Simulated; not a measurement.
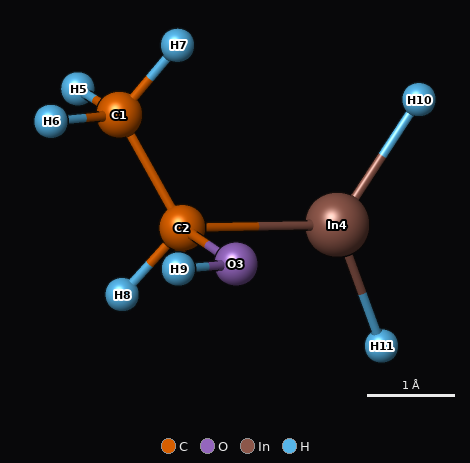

**Figure 1.** The input geometry (ball-and-stick view, seen at a tilt; atoms are numbered from 1 in the order of the input). Sticks mark near contacts. Bond lengths as drawn: C–C 1.51 Å, C–H 1.09 to 1.10 Å, C–In 2.19 Å, C–O 1.43 Å, H–In 1.73 Å and H–O 0.96 Å.

C2H7InO: molecular dynamics (part 1 of 2)

The run: molecular dynamics of C2H7InO, SMILES C[CH](O)[InH2]. Method and program: RKS revPBE/def2-SVP.

The geometry comes from this level: PBE0-D4/def2-TZVP. Figures and captions count atoms from 1; the log counts them from 0 in places.

**Input**
```yaml
crystal:
  periodic: [false, false, false]
  atoms:
    - {symbol: C, position_ang: [-0.702466, 1.110056, 0.397188]}
    - {symbol: C, position_ang: [-0.252977, -0.329796, 0.328316]}
    - {symbol: O, position_ang: [0.818582, -0.597539, 1.240406]}
    - {symbol: In, position_ang: [0.762006, -0.944481, -1.508724]}
    - {symbol: H, position_ang: [-1.530061, 1.294914, -0.294283]}
    - {symbol: H, position_ang: [-1.060161, 1.366891, 1.404858]}
    - {symbol: H, position_ang: [0.108285, 1.799076, 0.147783]}
    - {symbol: H, position_ang: [-1.099388, -0.993506, 0.544730]}
    - {symbol: H, position_ang: [0.540982, -0.362548, 2.132958]}
    - {symbol: H, position_ang: [1.727933, 0.235494, -2.327959]}
    - {symbol: H, position_ang: [0.687263, -2.578570, -2.065263]}
basis:
  gaussian: {orbitals: def2-SVP}
hamiltonian: {xc: {name: revPBE}}
md: {timestep: 1 fs, n_steps: 30, ensemble: nvt_langevin, temperature: 300, initial_velocities: maxwell_boltzmann, friction: 0.01, seed: 858}
```

Launched with:
```bash
dft run in.yaml --threads 4 --pin off --events-out ev --progress --plain --max-ram 10444MiB
```

**The program's output**
```
Functional definition: revPBE
  name "revPBE"
  cite "Zhang & Yang, Phys. Rev. Lett. 80, 890 (1998) doi:10.1103/PhysRevLett.80.890"
  cite "Perdew, Burke & Ernzerhof, Phys. Rev. Lett. 77, 3865 (1996) doi:10.1103/PhysRevLett.77.3865"
  parameter kappa = 1.245
  parameter beta = 0.06672455060314922
  exchange = pbe_x(kappa = kappa, mu = beta*pi^2/3)
  correlation = pbe_c(beta = beta)
1181 factors; their error is unknown
mean field evaluation 1: about -9394.1668 eV, gradient 6.4e1 eV
mean field evaluation 2: about -9322.4512 eV, gradient 1.5e2 eV
mean field evaluation 4: about -9403.9979 eV, gradient 1.1e1 eV
mean field evaluation 8: about -9404.3815 eV, gradient 5.6e-2 eV
mean field evaluation 16: about -9404.3482 eV, gradient 8.3e-5 eV
mean field -9404.34821437 eV, -345.6034223820 hartree, gradient 8.0e-6 eV, S^2 0.000000; 0 other end points of the search recorded, 0 dependent functions left out
the calculation of the forces begins
reference -9404.34827537 eV, -345.6034246235 hartree; 24, 24 occupied and 79, 79 virtual orbitals, 1181 factors
md step     0: t =     0.00 fs  T =   272.7 K  F+E_penalty+E_count = -9404.34821437 eV  E_kin = 0.387780 eV  (28 SCF iters)
these checks for a lower state are left out or cut short: starts, cluster_reference, orbital_swaps, neighbouring_geometries, increment
1181 factors; their error is unknown
mean field -9404.33900597 eV, -345.6030839796 hartree, gradient 1.4e-5 eV, S^2 0.000000; 0 other end points of the search recorded, 0 dependent functions left out
the calculation of the forces begins
reference -9404.33906652 eV, -345.6030862046 hartree; 24, 24 occupied and 79, 79 virtual orbitals, 1181 factors
md step     1: t =     1.00 fs  T =   275.8 K  F+E_penalty+E_count = -9404.33900597 eV  E_kin = 0.392081 eV  (30 SCF iters)
[... from here on the SCF iterations and repeated set-up lines of each step are left out, up to the last step ...]
md step     2: t =     2.00 fs  T =   256.7 K  F+E_penalty+E_count = -9404.29186811 eV  E_kin = 0.365013 eV  (30 SCF iters)
md step     3: t =     3.00 fs  T =   224.6 K  F+E_penalty+E_count = -9404.23905723 eV  E_kin = 0.319319 eV  (31 SCF iters)
md step     4: t =     4.00 fs  T =   188.4 K  F+E_penalty+E_count = -9404.19077914 eV  E_kin = 0.267842 eV  (31 SCF iters)
md step     5: t =     5.00 fs  T =   168.9 K  F+E_penalty+E_count = -9404.16564750 eV  E_kin = 0.240205 eV  (31 SCF iters)
md step     6: t =     6.00 fs  T =   166.6 K  F+E_penalty+E_count = -9404.17318366 eV  E_kin = 0.236902 eV  (31 SCF iters)
md step     7: t =     7.00 fs  T =   166.6 K  F+E_penalty+E_count = -9404.19374793 eV  E_kin = 0.236812 eV  (31 SCF iters)
md step     8: t =     8.00 fs  T =   167.8 K  F+E_penalty+E_count = -9404.20200211 eV  E_kin = 0.238543 eV  (31 SCF iters)
md step     9: t =     9.00 fs  T =   159.0 K  F+E_penalty+E_count = -9404.19809940 eV  E_kin = 0.226139 eV  (30 SCF iters)
md step    10: t =    10.00 fs  T =   176.1 K  F+E_penalty+E_count = -9404.20733744 eV  E_kin = 0.250362 eV  (31 SCF iters)
md step    11: t =    11.00 fs  T =   200.2 K  F+E_penalty+E_count = -9404.23796681 eV  E_kin = 0.284603 eV  (30 SCF iters)
md step    12: t =    12.00 fs  T =   210.3 K  F+E_penalty+E_count = -9404.25340992 eV  E_kin = 0.298996 eV  (30 SCF iters)
md step    13: t =    13.00 fs  T =   194.8 K  F+E_penalty+E_count = -9404.22951875 eV  E_kin = 0.276981 eV  (30 SCF iters)
md step    14: t =    14.00 fs  T =   187.7 K  F+E_penalty+E_count = -9404.17511779 eV  E_kin = 0.266890 eV  (30 SCF iters)
md step    15: t =    15.00 fs  T =   151.0 K  F+E_penalty+E_count = -9404.11305438 eV  E_kin = 0.214725 eV  (31 SCF iters)
md step    16: t =    16.00 fs  T =   132.5 K  F+E_penalty+E_count = -9404.07840146 eV  E_kin = 0.188443 eV  (31 SCF iters)
md step    17: t =    17.00 fs  T =   128.8 K  F+E_penalty+E_count = -9404.07919145 eV  E_kin = 0.183074 eV  (31 SCF iters)
md step    18: t =    18.00 fs  T =   149.0 K  F+E_penalty+E_count = -9404.10086919 eV  E_kin = 0.211852 eV  (29 SCF iters)
md step    19: t =    19.00 fs  T =   170.4 K  F+E_penalty+E_count = -9404.12298151 eV  E_kin = 0.242280 eV  (31 SCF iters)
md step    20: t =    20.00 fs  T =   186.4 K  F+E_penalty+E_count = -9404.13509848 eV  E_kin = 0.264976 eV  (31 SCF iters)
md step    21: t =    21.00 fs  T =   202.6 K  F+E_penalty+E_count = -9404.14899777 eV  E_kin = 0.288033 eV  (31 SCF iters)
md step    22: t =    22.00 fs  T =   219.0 K  F+E_penalty+E_count = -9404.16723269 eV  E_kin = 0.311363 eV  (30 SCF iters)
md step    23: t =    23.00 fs  T =   219.0 K  F+E_penalty+E_count = -9404.17580958 eV  E_kin = 0.311426 eV  (31 SCF iters)
md step    24: t =    24.00 fs  T =   210.0 K  F+E_penalty+E_count = -9404.16907894 eV  E_kin = 0.298640 eV  (31 SCF iters)
md step    25: t =    25.00 fs  T =   207.7 K  F+E_penalty+E_count = -9404.16059333 eV  E_kin = 0.295380 eV  (31 SCF iters)
md step    26: t =    26.00 fs  T =   197.4 K  F+E_penalty+E_count = -9404.14734276 eV  E_kin = 0.280610 eV  (31 SCF iters)
md step    27: t =    27.00 fs  T =   183.0 K  F+E_penalty+E_count = -9404.12837201 eV  E_kin = 0.260235 eV  (31 SCF iters)
md step    28: t =    28.00 fs  T =   185.6 K  F+E_penalty+E_count = -9404.11843259 eV  E_kin = 0.263937 eV  (31 SCF iters)
md step    29: t =    29.00 fs  T =   204.7 K  F+E_penalty+E_count = -9404.13666303 eV  E_kin = 0.291108 eV  (31 SCF iters)
these checks for a lower state are left out or cut short: starts, cluster_reference, orbital_swaps, neighbouring_geometries, increment
1181 factors; their error is unknown
mean field -9404.17936239 eV, -345.5972171862 hartree, gradient 1.8e-5 eV, S^2 0.000000; 0 other end points of the search recorded, 0 dependent functions left out
the calculation of the forces begins
reference -9404.17942276 eV, -345.5972194049 hartree; 24, 24 occupied and 79, 79 virtual orbitals, 1181 factors
1181 factors; their error is unknown
mean field evaluation 256: about -9404.1950 eV, gradient 3.1e0 eV
mean field -9404.17936239 eV, -345.5972171862 hartree, gradient 2.0e-5 eV, S^2 0.000000; 1 other end points of the search recorded, 0 dependent functions left out
the calculation of the forces begins
reference -9404.17942276 eV, -345.5972194049 hartree; 24, 24 occupied and 79, 79 virtual orbitals, 1181 factors
md step    30: t =    30.00 fs  T =   230.8 K  F+E_penalty+E_count = -9404.17936239 eV  E_kin = 0.328142 eV  (30 SCF iters)
```

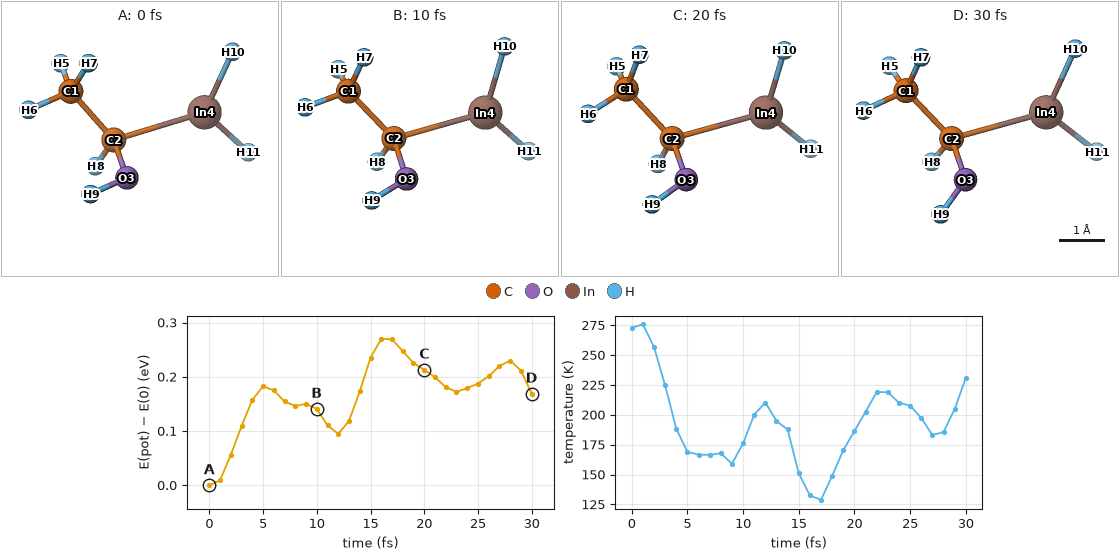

**Figure 2.** Frames of the molecular dynamics (ball-and-stick, seen at a tilt) above the curves, on which the letters mark them. The trajectory kept here has 31 frames over 30 fs. The temperature starts at 273 K, ranges from 129 to 276 K and averages 186 K over the second half. The potential energy ends 0.169 eV above its first value. After an unweighted best fit of the last frame on the first, the root-mean-square displacement is 0.21 Å, and H9 has moved furthest (0.48 Å).

```
Total energy: -9404.17942276 eV, -345.5972194049 hartree
Atom 0 at    -0.850896     1.130538     0.458290 Å, force     1.228287     1.384792     0.807086 eV/Å
Atom 1 at    -0.237068    -0.263933     0.387811 Å, force    -0.610810    -0.732808     0.155046 eV/Å
Atom 2 at     0.876419    -0.517445     1.303340 Å, force     0.059587     0.652925    -1.190434 eV/Å
Atom 3 at     0.769825    -0.961648    -1.531777 Å, force     0.328462     0.489051    -0.177707 eV/Å
Atom 4 at    -1.794645     1.258909    -0.072778 Å, force    -0.371971    -0.305906    -0.856937 eV/Å
Atom 5 at    -1.188314     1.377497     1.504305 Å, force     0.448587    -0.132231    -0.049293 eV/Å
Atom 6 at    -0.146440     1.975235     0.137352 Å, force    -0.593335    -0.759028     0.264525 eV/Å
Atom 7 at    -1.111273    -0.940541     0.592133 Å, force     0.472306    -0.239894     0.031863 eV/Å
Atom 8 at     0.581822    -0.884790     2.142571 Å, force    -0.543139    -0.201849     0.487896 eV/Å
Atom 9 at     1.721541     0.356159    -2.413892 Å, force    -0.328993    -0.526339     0.298984 eV/Å
Atom 10 at     0.892798    -2.651610    -2.142630 Å, force    -0.088981     0.371287     0.228971 eV/Å
Dipole moment:    -0.411320    -0.098335     0.302259 e Å
```

**Trajectory as extended XYZ (Å, eV, eV/Å), 19 of the 31 frames kept, from step=0 to step=30**
```
11
Properties=species:S:1:pos:R:3:forces:R:3 step=0 time_fs=0.0 energy=-9404.34821 temperature=272.7
C    -0.7025    1.1101    0.3972   -0.0174  -0.0949  -0.0958
C    -0.2530   -0.3298    0.3283    0.0726   0.1079   0.2484
O     0.8186   -0.5975    1.2404    0.7037  -0.3219  -0.4583
In    0.7620   -0.9445   -1.5087    0.0447  -0.0663  -0.1760
H    -1.5301    1.2949   -0.2943   -0.4463   0.1485  -0.3429
H    -1.0602    1.3669    1.4049   -0.1896   0.1538   0.5073
H     0.1083    1.7991    0.1478    0.4009   0.3968  -0.1144
H    -1.0994   -0.9935    0.5447   -0.5355  -0.3789   0.0343
H     0.5410   -0.3625    2.1330   -0.2419   0.1683   0.6513
H     1.7279    0.2355   -2.3280    0.2017   0.2105  -0.1491
H     0.6873   -2.5786   -2.0653    0.0072  -0.3237  -0.1048
11
Properties=species:S:1:pos:R:3:forces:R:3 step=2 time_fs=2.0 energy=-9404.29187 temperature=256.7
C    -0.7023    1.1114    0.4097   -1.3905   0.2009  -0.5761
C    -0.2386   -0.3149    0.3240   -1.4569  -1.0993   1.0553
O     0.8203   -0.5925    1.2474    0.8633  -0.4532  -0.9138
In    0.7622   -0.9468   -1.5106    0.2061  -0.2029  -0.4688
H    -1.5831    1.2731   -0.2742    0.4046  -0.0103   0.0961
H    -1.0971    1.4148    1.4001    0.1163  -0.1293   0.3921
H     0.0737    1.8109    0.1290    0.6656   0.6917  -0.2125
H    -1.1549   -1.0074    0.5370    0.9729   0.6456  -0.2612
H     0.5574   -0.3952    2.1469   -0.4643   0.2534   0.8752
H     1.7156    0.2983   -2.3157    0.0414  -0.0681  -0.0403
H     0.6783   -2.6206   -2.0877    0.0414   0.1714   0.0539
11
Properties=species:S:1:pos:R:3:forces:R:3 step=3 time_fs=3.0 energy=-9404.23906 temperature=224.6
C    -0.7038    1.1122    0.4147   -1.6027   0.6761  -0.6246
C    -0.2324   -0.3078    0.3228   -1.8093  -1.3767   1.3112
O     0.8223   -0.5902    1.2501    0.6663  -0.3243  -0.2865
In    0.7622   -0.9478   -1.5112    0.2722  -0.2284  -0.5878
H    -1.6049    1.2626   -0.2636    0.6627  -0.0474   0.1946
H    -1.1170    1.4375    1.4044    0.3420  -0.3073   0.1304
H     0.0640    1.8278    0.1147    0.4114   0.4757  -0.1062
H    -1.1719   -1.0082    0.5301    1.3301   0.8516  -0.2993
H     0.5569   -0.4089    2.1681   -0.3055   0.1138   0.1471
H     1.7073    0.3301   -2.3096   -0.0259  -0.1995   0.0044
H     0.6718   -2.6392   -2.0971    0.0587   0.3663   0.1168
11
Properties=species:S:1:pos:R:3:forces:R:3 step=5 time_fs=5.0 energy=-9404.16565 temperature=168.9
C    -0.7112    1.1141    0.4237   -1.1184   1.6967  -0.7831
C    -0.2255   -0.2956    0.3228   -1.7000  -1.3419   1.4745
O     0.8262   -0.5861    1.2531    0.2783  -0.1356   0.9406
In    0.7620   -0.9497   -1.5130    0.3509  -0.1426  -0.7178
H    -1.6303    1.2354   -0.2365    0.6946   0.0015   0.0909
H    -1.1428    1.4728    1.4116    0.6257  -0.5398  -0.1414
H     0.0547    1.8694    0.0837   -0.3726  -0.2697   0.2501
H    -1.1642   -0.9849    0.5125    1.2172   0.6584  -0.2054
H     0.5419   -0.4383    2.2056    0.0593  -0.0844  -1.1666
H     1.6865    0.3872   -2.3023   -0.1239  -0.4217   0.0749
H     0.6602   -2.6621   -2.1078    0.0888   0.5791   0.1832
11
Properties=species:S:1:pos:R:3:forces:R:3 step=7 time_fs=7.0 energy=-9404.19375 temperature=166.6
C    -0.7241    1.1220    0.4285   -0.2059   1.8136  -0.7743
C    -0.2231   -0.2877    0.3247   -0.6178  -0.4525   1.1867
O     0.8294   -0.5835    1.2567    0.3113  -0.1645   0.6299
In    0.7621   -0.9517   -1.5155    0.3524   0.1167  -0.7177
H    -1.6374    1.2068   -0.2090    0.2272   0.1475  -0.2768
H    -1.1480    1.4791    1.4140    0.5922  -0.5041   0.0012
H     0.0354    1.9076    0.0712   -0.7409  -0.6867   0.4047
H    -1.1138   -0.9444    0.4941    0.1089  -0.2141   0.0679
H     0.5255   -0.4666    2.1974    0.0210  -0.0263  -0.8041
H     1.6604    0.4325   -2.2980   -0.1628  -0.5711   0.1141
H     0.6462   -2.6557   -2.1143    0.1145   0.5415   0.1684
```

Run time: the run behind this (11 atoms in its input) took 35 s of wall time on 4 threads of Arm Neoverse V2. The host was shared, so the time is rough. The program was a development build.
